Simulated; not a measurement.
**MoC (triplet): inputs that go wrong at distance Mo1–C2 = 5.708 Å**

2 inputs are run for MoC (triplet) as typed; the log has to tell whether the result can be used and what must change.

Computed with an electronic-structure code, Gaussian basis. Level: the settings change from run to run.

34 further runs of the same task are left out: 9 for a known fault of the program, 20 that didn't finish, 5 set aside as unsound or not needed.

## (1) The geometry

The geometry derives from a PBE0/def2-TZVP stationary point (not a proven minimum). One bond is set to the value named and the two fragments are kept rigid. No spin-orbit coupling is included. Elements past krypton take def2 core potentials.

2 atoms, charge 0, spin multiplicity 3.

Atoms are counted from 1 here; the program's logs count them from 0.

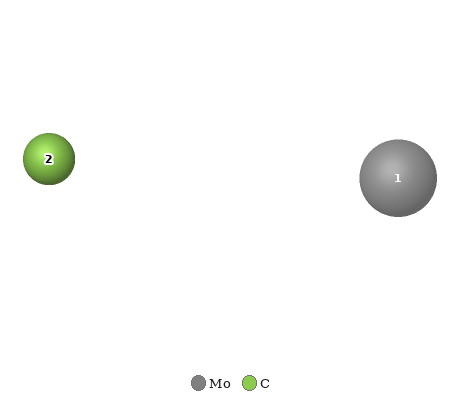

The geometry (molybdenum grey, carbon green); atoms are numbered from 1 in the order of the file.

## (2) Input 1

The input, in.yaml:

```yaml
crystal:
  periodic: [false, false, false]
  atoms:
    - {symbol: Mo, position_ang: [0.000000, 0.000000, 0.000000]}
    - {symbol: C, position_ang: [0.000000, 0.000000, 5.708000]}
basis:
  gaussian: {orbitals: def2-SVP}
magnetization: {spin_polarized: true, initial_magnetization: 2}
correlation: {method: bccd_t, electrons: outside_noble_gas, diis_vectors: 1}
accuracy: high
scf: {lower_state_search: off}
```

The run is started by

```
dft run in.yaml --threads 1 --pin off --events-out ev --progress --plain --max-ram 2393MiB
```

The program printed:

```text
Functional definition: HF
  name "HF"
  cite "Fock, Z. Phys. 61, 126 (1930) doi:10.1007/BF01340294"
  parent pbe
  exchange = exact_x
  correlation = 0
these checks for a lower state are left out or cut short: stability, starts, cluster_reference, orbital_swaps, neighbouring_geometries, increment
791 factors; integrals over basis functions are off by at most 5.4e-9 eV
mean field evaluation 1: about -2815.9903 eV, gradient 3.2e1 eV
mean field evaluation 2: about -2815.9921 eV, gradient 3.2e1 eV
mean field evaluation 4: about -2666.8829 eV, gradient 1.1e2 eV
mean field evaluation 8: about -2854.0920 eV, gradient 6.1e0 eV
mean field evaluation 16: about -2857.1663 eV, gradient 3.3e0 eV
mean field evaluation 32: about -2858.3389 eV, gradient 2.7e-1 eV
mean field evaluation 64: about -2858.3407 eV, gradient 8.3e-5 eV
mean field evaluation 96: about -2858.3407 eV, gradient 1.5e-5 eV
mean field -2858.34073961 eV, -105.0420847277 hartree, gradient 2.3e-8 eV, S^2 5.017155; 0 other end points of the search recorded, 0 dependent functions left out
5 core orbitals not correlated: weight in the atoms' cores, before any rotation towards them, 0.999 or more for the frozen orbitals, at most 0.000 for the correlated occupied ones
reference -2858.34073961 eV, -105.0420847277 hartree; 6, 4 occupied and 34, 36 virtual orbitals, 791 factors
second order -2.94975378 eV of doubles, -0.00000000 eV of singles
cycle   1  -3.57746700 eV  change   -6.3e-1 eV  update   8.1e-2
cycle   2  -3.95257589 eV  change   -3.8e-1 eV  update   5.9e-2
cycle   3  -4.06749215 eV  change   -1.1e-1 eV  update   5.1e-2
cycle   4  -4.16011850 eV  change   -9.3e-2 eV  update   5.1e-2
cycle   5  -4.25214519 eV  change   -9.2e-2 eV  update   5.1e-2
cycle   6  -4.35816135 eV  change   -1.1e-1 eV  update   5.1e-2
cycle   7  -4.42579016 eV  change   -6.8e-2 eV  update   5.1e-2
cycle   8  -4.56130534 eV  change   -1.4e-1 eV  update   5.0e-2
cycle   9  -4.72134265 eV  change   -1.6e-1 eV  update   5.0e-2
cycle  10  -5.01183397 eV  change   -2.9e-1 eV  update   5.0e-2
cycle  11  -5.55984885 eV  change   -5.5e-1 eV  update   5.0e-2
cycle  12  -6.44786330 eV  change   -8.9e-1 eV  update   4.7e-2
cycle  13  -7.01522961 eV  change   -5.7e-1 eV  update   4.0e-2
cycle  14  -7.32276725 eV  change   -3.1e-1 eV  update   3.5e-2
cycle  15  -7.50655666 eV  change   -1.8e-1 eV  update   3.1e-2
cycle  16  -7.50328498 eV  change    3.3e-3 eV  update   2.8e-2
cycle  17  -7.50374048 eV  change   -4.6e-4 eV  update   2.6e-2
cycle  18  -7.50339242 eV  change    3.5e-4 eV  update   2.4e-2
cycle  19  -7.50334164 eV  change    5.1e-5 eV  update   2.2e-2
cycle  20  -7.50377053 eV  change   -4.3e-4 eV  update   2.0e-2
cycle  21  -7.50432601 eV  change   -5.6e-4 eV  update   1.9e-2
cycle  22  -7.50537384 eV  change   -1.0e-3 eV  update   1.8e-2
cycle  23  -7.50735849 eV  change   -2.0e-3 eV  update   1.7e-2
cycle  24  -7.50877231 eV  change   -1.4e-3 eV  update   1.6e-2
cycle  25  -7.51029591 eV  change   -1.5e-3 eV  update   1.5e-2
cycle  26  -7.51265663 eV  change   -2.4e-3 eV  update   1.4e-2
cycle  27  -7.51610194 eV  change   -3.4e-3 eV  update   1.3e-2
cycle  28  -7.51799911 eV  change   -1.9e-3 eV  update   1.2e-2
cycle  29  -7.52023613 eV  change   -2.2e-3 eV  update   1.2e-2
cycle  30  -7.52358374 eV  change   -3.3e-3 eV  update   1.1e-2
cycle  31  -7.52769552 eV  change   -4.1e-3 eV  update   1.0e-2
cycle  32  -7.52976779 eV  change   -2.1e-3 eV  update   9.8e-3
cycle  33  -7.53243130 eV  change   -2.7e-3 eV  update   9.3e-3
cycle  34  -7.53642839 eV  change   -4.0e-3 eV  update   8.8e-3
cycle  35  -7.54056856 eV  change   -4.1e-3 eV  update   8.3e-3
cycle  36  -7.54268172 eV  change   -2.1e-3 eV  update   8.0e-3
cycle  37  -7.54553656 eV  change   -2.9e-3 eV  update   7.5e-3
cycle  38  -7.54987721 eV  change   -4.3e-3 eV  update   7.1e-3
cycle  39  -7.55364410 eV  change   -3.8e-3 eV  update   6.8e-3
cycle  40  -7.55574918 eV  change   -2.1e-3 eV  update   6.5e-3
cycle  41  -7.55863533 eV  change   -2.9e-3 eV  update   6.2e-3
cycle  42  -7.56304966 eV  change   -4.4e-3 eV  update   5.9e-3
cycle  43  -7.56625140 eV  change   -3.2e-3 eV  update   5.6e-3
cycle  44  -7.56832488 eV  change   -2.1e-3 eV  update   5.4e-3
cycle  45  -7.57115117 eV  change   -2.8e-3 eV  update   5.1e-3
cycle  46  -7.57540566 eV  change   -4.3e-3 eV  update   4.9e-3
cycle  47  -7.57800008 eV  change   -2.6e-3 eV  update   4.7e-3
cycle  48  -7.58001928 eV  change   -2.0e-3 eV  update   4.6e-3
cycle  49  -7.58274487 eV  change   -2.7e-3 eV  update   4.4e-3
cycle  50  -7.58663493 eV  change   -3.9e-3 eV  update   4.2e-3
cycle  51  -7.58866697 eV  change   -2.0e-3 eV  update   4.1e-3
cycle  52  -7.59060775 eV  change   -1.9e-3 eV  update   4.0e-3
cycle  53  -7.59321899 eV  change   -2.6e-3 eV  update   3.9e-3
cycle  54  -7.59651764 eV  change   -3.3e-3 eV  update   3.8e-3
cycle  55  -7.59806417 eV  change   -1.5e-3 eV  update   3.7e-3
cycle  56  -7.59990858 eV  change   -1.8e-3 eV  update   3.6e-3
cycle  57  -7.60232541 eV  change   -2.4e-3 eV  update   3.6e-3
cycle  58  -7.60427102 eV  change   -1.9e-3 eV  update   3.6e-3
cycle  59  -7.60531740 eV  change   -1.0e-3 eV  update   3.6e-3
cycle  60  -7.60626244 eV  change   -9.5e-4 eV  update   3.6e-3
cycle  61  -7.60692018 eV  change   -6.6e-4 eV  update   3.6e-3
cycle  62  -7.60531103 eV  change    1.6e-3 eV  update   3.6e-3
cycle  63  -7.60794667 eV  change   -2.6e-3 eV  update   3.6e-3
cycle  64  -7.60817840 eV  change   -2.3e-4 eV  update   3.6e-3
cycle  65  -7.60644216 eV  change    1.7e-3 eV  update   3.6e-3
cycle  66  -7.60958796 eV  change   -3.1e-3 eV  update   3.7e-3
cycle  67  -7.60637275 eV  change    3.2e-3 eV  update   3.7e-3
cycle  68  -7.60948585 eV  change   -3.1e-3 eV  update   3.7e-3
cycle  69  -7.60892236 eV  change    5.6e-4 eV  update   3.7e-3
cycle  70  -7.61090463 eV  change   -2.0e-3 eV  update   3.7e-3
cycle  71  -7.61078943 eV  change    1.2e-4 eV  update   3.8e-3
cycle  72  -7.61244333 eV  change   -1.7e-3 eV  update   3.8e-3
cycle  73  -7.61277364 eV  change   -3.3e-4 eV  update   3.9e-3
cycle  74  -7.61429588 eV  change   -1.5e-3 eV  update   3.9e-3
cycle  75  -7.61451962 eV  change   -2.2e-4 eV  update   4.0e-3
cycle  76  -7.61584169 eV  change   -1.3e-3 eV  update   4.0e-3
cycle  77  -7.61636494 eV  change   -5.2e-4 eV  update   4.2e-3
cycle  78  -7.61764603 eV  change   -1.3e-3 eV  update   4.2e-3
cycle  79  -7.61799504 eV  change   -3.5e-4 eV  update   4.3e-3
cycle  80  -7.61913445 eV  change   -1.1e-3 eV  update   4.3e-3
cycle  81  -7.61971383 eV  change   -5.8e-4 eV  update   4.5e-3
cycle  82  -7.62085479 eV  change   -1.1e-3 eV  update   4.5e-3
cycle  83  -7.62123555 eV  change   -3.8e-4 eV  update   4.7e-3
cycle  84  -7.62226671 eV  change   -1.0e-3 eV  update   4.7e-3
cycle  85  -7.62283957 eV  change   -5.7e-4 eV  update   5.0e-3
cycle  86  -7.62389174 eV  change   -1.1e-3 eV  update   5.0e-3
cycle  87  -7.62425983 eV  change   -3.7e-4 eV  update   5.2e-3
cycle  88  -7.62522184 eV  change   -9.6e-4 eV  update   5.2e-3
cycle  89  -7.62575876 eV  change   -5.4e-4 eV  update   5.5e-3
cycle  90  -7.62674983 eV  change   -9.9e-4 eV  update   5.5e-3
cycle  91  -7.62708433 eV  change   -3.3e-4 eV  update   5.8e-3
cycle  92  -7.62799846 eV  change   -9.1e-4 eV  update   5.8e-3
cycle  93  -7.62848660 eV  change   -4.9e-4 eV  update   6.2e-3
cycle  94  -7.62943213 eV  change   -9.5e-4 eV  update   6.2e-3
cycle  95  -7.62972425 eV  change   -2.9e-4 eV  update   6.5e-3
cycle  96  -7.63060236 eV  change   -8.8e-4 eV  update   6.5e-3
cycle  97  -7.63103766 eV  change   -4.4e-4 eV  update   6.9e-3
cycle  98  -7.63194675 eV  change   -9.1e-4 eV  update   6.9e-3
cycle  99  -7.63219421 eV  change   -2.5e-4 eV  update   7.3e-3
cycle 100  -7.63304305 eV  change   -8.5e-4 eV  update   7.4e-3
cycle 101  -7.63342625 eV  change   -3.8e-4 eV  update   7.8e-3
cycle 102  -7.63430458 eV  change   -8.8e-4 eV  update   7.8e-3
cycle 103  -7.63450858 eV  change   -2.0e-4 eV  update   8.3e-3
cycle 104  -7.63533209 eV  change   -8.2e-4 eV  update   8.3e-3
cycle 105  -7.63566664 eV  change   -3.3e-4 eV  update   8.8e-3
cycle 106  -7.63651816 eV  change   -8.5e-4 eV  update   8.8e-3
cycle 107  -7.63668173 eV  change   -1.6e-4 eV  update   9.4e-3
cycle 108  -7.63748226 eV  change   -8.0e-4 eV  update   9.4e-3
cycle 109  -7.63777325 eV  change   -2.9e-4 eV  update   1.0e-2
cycle 110  -7.63860112 eV  change   -8.3e-4 eV  update   1.0e-2
cycle 111  -7.63872826 eV  change   -1.3e-4 eV  update   1.1e-2
cycle 112  -7.63950685 eV  change   -7.8e-4 eV  update   1.1e-2
cycle 113  -7.63976085 eV  change   -2.5e-4 eV  update   1.1e-2
cycle 114  -7.64056795 eV  change   -8.1e-4 eV  update   1.1e-2
cycle 115  -7.64066321 eV  change   -9.5e-5 eV  update   1.2e-2
cycle 116  -7.64141837 eV  change   -7.6e-4 eV  update   1.2e-2
cycle 117  -7.64164473 eV  change   -2.3e-4 eV  update   1.3e-2
cycle 118  -7.64243347 eV  change   -7.9e-4 eV  update   1.3e-2
cycle 119  -7.64250228 eV  change   -6.9e-5 eV  update   1.4e-2
cycle 120  -7.64322190 eV  change   -7.2e-4 eV  update   1.4e-2
cycle 121  -7.64344059 eV  change   -2.2e-4 eV  update   1.4e-2
cycle 122  -7.64421036 eV  change   -7.7e-4 eV  update   1.4e-2
cycle 123  -7.64426200 eV  change   -5.2e-5 eV  update   1.5e-2
cycle 124  -7.64481748 eV  change   -5.6e-4 eV  update   1.5e-2
cycle 125  -7.64515869 eV  change   -3.4e-4 eV  update   1.6e-2
cycle 126  -7.64586960 eV  change   -7.1e-4 eV  update   1.6e-2
cycle 127  -7.64595724 eV  change   -8.8e-5 eV  update   1.7e-2
cycle 128  -7.64704167 eV  change   -1.1e-3 eV  update   1.7e-2
cycle 129  -7.64685314 eV  change    1.9e-4 eV  update   1.9e-2
cycle 130  -7.64773023 eV  change   -8.8e-4 eV  update   1.9e-2
cycle 131  -7.64763510 eV  change    9.5e-5 eV  update   2.0e-2
cycle 132  -7.64843985 eV  change   -8.0e-4 eV  update   2.0e-2
cycle 133  -7.64850590 eV  change   -6.6e-5 eV  update   2.1e-2
cycle 134  -7.64933840 eV  change   -8.3e-4 eV  update   2.1e-2
cycle 135  -7.64928771 eV  change    5.1e-5 eV  update   2.2e-2
cycle 136  -7.65013526 eV  change   -8.5e-4 eV  update   2.2e-2
cycle 137  -7.65016561 eV  change   -3.0e-5 eV  update   2.4e-2
cycle 138  -7.65103017 eV  change   -8.6e-4 eV  update   2.4e-2
cycle 139  -7.65095870 eV  change    7.1e-5 eV  update   2.5e-2
cycle 140  -7.65185064 eV  change   -8.9e-4 eV  update   2.5e-2
cycle 141  -7.65186238 eV  change   -1.2e-5 eV  update   2.7e-2
cycle 142  -7.65278243 eV  change   -9.2e-4 eV  update   2.7e-2
cycle 143  -7.65268571 eV  change    9.7e-5 eV  update   2.9e-2
cycle 144  -7.65364890 eV  change   -9.6e-4 eV  update   2.9e-2
cycle 145  -7.65364109 eV  change    7.8e-6 eV  update   3.1e-2
cycle 146  -7.65464580 eV  change   -1.0e-3 eV  update   3.1e-2
cycle 147  -7.65452239 eV  change    1.2e-4 eV  update   3.3e-2
cycle 148  -7.65559268 eV  change   -1.1e-3 eV  update   3.3e-2
cycle 149  -7.65556257 eV  change    3.0e-5 eV  update   3.5e-2
cycle 150  -7.65669667 eV  change   -1.1e-3 eV  update   3.5e-2
cycle 151  -7.65653784 eV  change    1.6e-4 eV  update   3.7e-2
cycle 152  -7.65777020 eV  change   -1.2e-3 eV  update   3.7e-2
cycle 153  -7.65771333 eV  change    5.7e-5 eV  update   4.0e-2
cycle 154  -7.65904327 eV  change   -1.3e-3 eV  update   4.0e-2
cycle 155  -7.65883563 eV  change    2.1e-4 eV  update   4.2e-2
cycle 156  -7.66031433 eV  change   -1.5e-3 eV  update   4.2e-2
cycle 157  -7.66022188 eV  change    9.2e-5 eV  update   4.5e-2
cycle 158  -7.66185254 eV  change   -1.6e-3 eV  update   4.5e-2
cycle 159  -7.66157356 eV  change    2.8e-4 eV  update   4.8e-2
cycle 160  -7.66343492 eV  change   -1.9e-3 eV  update   4.8e-2
cycle 161  -7.66329068 eV  change    1.4e-4 eV  update   5.1e-2
cycle 162  -7.66539666 eV  change   -2.1e-3 eV  update   5.1e-2
cycle 163  -7.66500693 eV  change    3.9e-4 eV  update   5.4e-2
cycle 164  -7.66748477 eV  change   -2.5e-3 eV  update   5.4e-2
cycle 165  -7.66725866 eV  change    2.3e-4 eV  update   5.8e-2
cycle 166  -7.67014944 eV  change   -2.9e-3 eV  update   5.8e-2
cycle 167  -7.66957648 eV  change    5.7e-4 eV  update   6.1e-2
cycle 168  -7.67310030 eV  change   -3.5e-3 eV  update   6.2e-2
cycle 169  -7.67273389 eV  change    3.7e-4 eV  update   6.5e-2
cycle 170  -7.67700043 eV  change   -4.3e-3 eV  update   6.6e-2
cycle 171  -7.67610167 eV  change    9.0e-4 eV  update   7.0e-2
cycle 172  -7.68152643 eV  change   -5.4e-3 eV  update   7.0e-2
cycle 173  -7.68089806 eV  change    6.3e-4 eV  update   7.4e-2
cycle 174  -7.68777239 eV  change   -6.9e-3 eV  update   7.4e-2
cycle 175  -7.68624318 eV  change    1.5e-3 eV  update   7.9e-2
cycle 176  -7.69544013 eV  change   -9.2e-3 eV  update   7.9e-2
cycle 177  -7.69427264 eV  change    1.2e-3 eV  update   8.4e-2
cycle 178  -7.70660388 eV  change   -1.2e-2 eV  update   8.5e-2
cycle 179  -7.70372641 eV  change    2.9e-3 eV  update   9.0e-2
cycle 180  -7.72127131 eV  change   -1.8e-2 eV  update   9.0e-2
cycle 181  -7.71885769 eV  change    2.4e-3 eV  update   9.6e-2
cycle 182  -7.74407939 eV  change   -2.5e-2 eV  update   9.6e-2
cycle 183  -7.73796044 eV  change    6.1e-3 eV  update   1.0e-1
cycle 184  -7.77648416 eV  change   -3.9e-2 eV  update   1.0e-1
cycle 185  -7.77073051 eV  change    5.8e-3 eV  update   1.1e-1
cycle 186  -7.83077788 eV  change   -6.0e-2 eV  update   1.1e-1
cycle 187  -7.81579009 eV  change    1.5e-2 eV  update   1.2e-1
cycle 188  -7.91257425 eV  change   -9.7e-2 eV  update   1.2e-1
cycle 189  -7.89735545 eV  change    1.5e-2 eV  update   1.3e-1
cycle 190  -8.05226926 eV  change   -1.5e-1 eV  update   1.3e-1
cycle 191  -8.02397775 eV  change    2.8e-2 eV  update   1.5e-1
cycle 192  -8.22689412 eV  change   -2.0e-1 eV  update   1.5e-1
cycle 193  -8.27404061 eV  change   -4.7e-2 eV  update   1.7e-1
cycle 194  -8.45477593 eV  change   -1.8e-1 eV  update   1.8e-1
cycle 195  -8.76589755 eV  change   -3.1e-1 eV  update   2.1e-1
cycle 196  -8.72990329 eV  change    3.6e-2 eV  update   2.4e-1
cycle 197  -9.71067549 eV  change   -9.8e-1 eV  update   2.7e-1
cycle 198  -9.29455449 eV  change    4.2e-1 eV  update   3.7e-1
cycle 199  -11.06618721 eV  change    -1.8e0 eV  update   3.7e-1
cycle 200  -10.52179585 eV  change    5.4e-1 eV  update   5.7e-1
cycle 201  -12.69118631 eV  change    -2.2e0 eV  update   5.6e-1
cycle 202  -12.62446079 eV  change    6.7e-2 eV  update   8.1e-1
cycle 203  -14.27391881 eV  change    -1.6e0 eV  update   8.1e-1
cycle 204  -14.37420138 eV  change   -1.0e-1 eV  update   8.7e-1
cycle 205  -14.37585269 eV  change   -1.7e-3 eV  update   8.3e-1
cycle 206  -15.03690455 eV  change   -6.6e-1 eV  update   6.8e-1
cycle 207  -15.80078785 eV  change   -7.6e-1 eV  update   6.6e-1
cycle 208  -16.44386409 eV  change   -6.4e-1 eV  update   7.1e-1
cycle 209  -15.11264698 eV  change     1.3e0 eV  update   8.0e-1
cycle 210  -10.51520361 eV  change     4.6e0 eV  update   6.9e-1
cycle 211  -11.29593409 eV  change   -7.8e-1 eV  update   4.7e-1
cycle 212  -11.49699692 eV  change   -2.0e-1 eV  update   4.7e-1
cycle 213  -11.81651162 eV  change   -3.2e-1 eV  update   4.2e-1
cycle 214  -12.61808679 eV  change   -8.0e-1 eV  update   4.1e-1
cycle 215  -12.66157814 eV  change   -4.3e-2 eV  update   4.1e-1
cycle 216  -13.20973573 eV  change   -5.5e-1 eV  update   4.1e-1
cycle 217  -8.41777193 eV  change     4.8e0 eV  update   4.2e-1
cycle 218  -3.15706622 eV  change     5.3e0 eV  update   3.3e-1
cycle 219  -4.94031595 eV  change    -1.8e0 eV  update   2.7e-1
cycle 220  -4.65265010 eV  change    2.9e-1 eV  update   2.3e-1
cycle 221  -4.57782646 eV  change    7.5e-2 eV  update   2.0e-1
cycle 222  -4.67874266 eV  change   -1.0e-1 eV  update   1.9e-1
cycle 223  -4.75329245 eV  change   -7.5e-2 eV  update   1.8e-1
cycle 224  -4.86115240 eV  change   -1.1e-1 eV  update   1.7e-1
cycle 225  -5.08250176 eV  change   -2.2e-1 eV  update   1.6e-1
cycle 226  -5.18243090 eV  change   -1.0e-1 eV  update   1.6e-1
cycle 227  -5.27754848 eV  change   -9.5e-2 eV  update   1.6e-1
cycle 228  -5.24138511 eV  change    3.6e-2 eV  update   1.6e-1
cycle 229  -5.43880728 eV  change   -2.0e-1 eV  update   1.7e-1
cycle 230  -5.37715764 eV  change    6.2e-2 eV  update   1.7e-1
cycle 231  -5.60668853 eV  change   -2.3e-1 eV  update   1.7e-1
cycle 232  -5.56044032 eV  change    4.6e-2 eV  update   1.7e-1
cycle 233  -5.80192547 eV  change   -2.4e-1 eV  update   1.7e-1
cycle 234  -5.74313216 eV  change    5.9e-2 eV  update   1.8e-1
cycle 235  -6.00123914 eV  change   -2.6e-1 eV  update   1.8e-1
cycle 236  -5.96773304 eV  change    3.4e-2 eV  update   1.8e-1
cycle 237  -6.23548285 eV  change   -2.7e-1 eV  update   1.9e-1
cycle 238  -6.18624073 eV  change    4.9e-2 eV  update   1.9e-1
cycle 239  -6.46948316 eV  change   -2.8e-1 eV  update   1.9e-1
cycle 240  -6.45051508 eV  change    1.9e-2 eV  update   2.0e-1
cycle 241  -6.74544033 eV  change   -2.9e-1 eV  update   2.0e-1
cycle 242  -6.70888318 eV  change    3.7e-2 eV  update   2.1e-1
cycle 243  -7.02132880 eV  change   -3.1e-1 eV  update   2.1e-1
cycle 244  -7.01544339 eV  change    5.9e-3 eV  update   2.3e-1
cycle 245  -7.33739844 eV  change   -3.2e-1 eV  update   2.3e-1
cycle 246  -7.32922071 eV  change    8.2e-3 eV  update   2.4e-1
cycle 247  -7.67381030 eV  change   -3.4e-1 eV  update   2.4e-1
cycle 248  -7.67593254 eV  change   -2.1e-3 eV  update   2.6e-1
cycle 249  -8.05146544 eV  change   -3.8e-1 eV  update   2.6e-1
cycle 250  -8.03894440 eV  change    1.3e-2 eV  update   2.8e-1
cycle 251  -8.44708367 eV  change   -4.1e-1 eV  update   2.8e-1
cycle 252  -8.44837005 eV  change   -1.3e-3 eV  update   3.1e-1
cycle 253  -8.92038358 eV  change   -4.7e-1 eV  update   3.1e-1
cycle 254  -8.83642314 eV  change    8.4e-2 eV  update   3.3e-1
cycle 255  -9.35594963 eV  change   -5.2e-1 eV  update   3.3e-1
cycle 256  -9.35260450 eV  change    3.3e-3 eV  update   3.6e-1
cycle 257  -9.54732724 eV  change   -1.9e-1 eV  update   3.6e-1
cycle 258  -9.92238502 eV  change   -3.8e-1 eV  update   3.9e-1
cycle 259  -10.29690886 eV  change   -3.7e-1 eV  update   3.9e-1
cycle 260  -10.25701758 eV  change    4.0e-2 eV  update   4.2e-1
cycle 261  -10.77033521 eV  change   -5.1e-1 eV  update   4.2e-1
cycle 262  -10.92132913 eV  change   -1.5e-1 eV  update   4.7e-1
cycle 263  -11.51925040 eV  change   -6.0e-1 eV  update   4.7e-1
cycle 264  -11.47185577 eV  change    4.7e-2 eV  update   5.2e-1
cycle 265  -12.17500358 eV  change   -7.0e-1 eV  update   5.2e-1
cycle 266  -12.22868821 eV  change   -5.4e-2 eV  update   5.8e-1
cycle 267  -13.02009479 eV  change   -7.9e-1 eV  update   5.8e-1
cycle 268  -12.90385586 eV  change    1.2e-1 eV  update   6.5e-1
cycle 269  -13.79623636 eV  change   -8.9e-1 eV  update   6.5e-1
cycle 270  -13.80710920 eV  change   -1.1e-2 eV  update   7.3e-1
cycle 271  -14.83980186 eV  change    -1.0e0 eV  update   7.3e-1
cycle 272  -14.48897621 eV  change    3.5e-1 eV  update   8.3e-1
cycle 273  -15.75933126 eV  change    -1.3e0 eV  update   8.3e-1
cycle 274  -15.73419660 eV  change    2.5e-2 eV  update   9.5e-1
cycle 275  -18.06867620 eV  change    -2.3e0 eV  update   9.5e-1
cycle 276  -17.82943474 eV  change    2.4e-1 eV  update    1.1e0
cycle 277  -28.57792427 eV  change    -1.1e1 eV  update    1.1e0
cycle 278  -27.57576559 eV  change     1.0e0 eV  update    3.8e0
cycle 279  -68.80829431 eV  change    -4.1e1 eV  update    3.5e0
cycle 280  -103.36407921 eV  change    -3.5e1 eV  update    1.9e1
cycle 281  -513.43275612 eV  change    -4.1e2 eV  update    3.1e1
cycle 282  -267.47322668 eV  change     2.5e2 eV  update    2.2e2
cycle 283  32394.77465569 eV  change     3.3e4 eV  update    1.1e2
cycle 284  -2208.12792910 eV  change    -3.5e4 eV  update    1.2e5
cycle 285  -99491568.47947347 eV  change    -9.9e7 eV  update    6.3e3
cycle 286  765815.88043677 eV  change     1.0e8 eV  update   2.1e10
cycle 287  -4696380455125286574090092544.00000000 eV  change   -4.7e27 eV  update    7.7e9
cycle 288  120.51062721 eV  change    4.7e27 eV  update   1.3e36
cycle 289  -77324764382.50521851 eV  change   -7.7e10 eV  update   2.0e-1
cycle 290  220416254584.98580933 eV  change    3.0e11 eV  update    4.1e6
cycle 291  10411331264700646201153814528.00000000 eV  change    1.0e28 eV  update    3.9e7
cycle 292  197.93896484 eV  change   -1.0e28 eV  update   1.3e33
cycle 293  559428667.92822266 eV  change     5.6e8 eV  update   2.3e-5
cycle 294  732922148.09570312 eV  change     1.7e8 eV  update    1.0e3
cycle 295  -1094555305144441600.00000000 eV  change   -1.1e18 eV  update    1.1e3
cycle 296  1868369243370320640.00000000 eV  change    3.0e18 eV  update   5.1e13
cycle 297  -56131517033432743883519220606932177188541263949806436352.00000000 eV  change   -5.6e55 eV  update   5.9e15
Error: the amplitudes diverged in cycle 298
```

Run time: 30 s. Hardware: 1 thread of Arm Neoverse V1, shared host.

What is wrong: The run stopped with an error. It says: «the amplitudes diverged in cycle 298». The mean field converged; the cluster equations of the level asked for did not. Cure: more DIIS vectors, another determinant or a multireference method.

(Continued in part 2 of 2.)
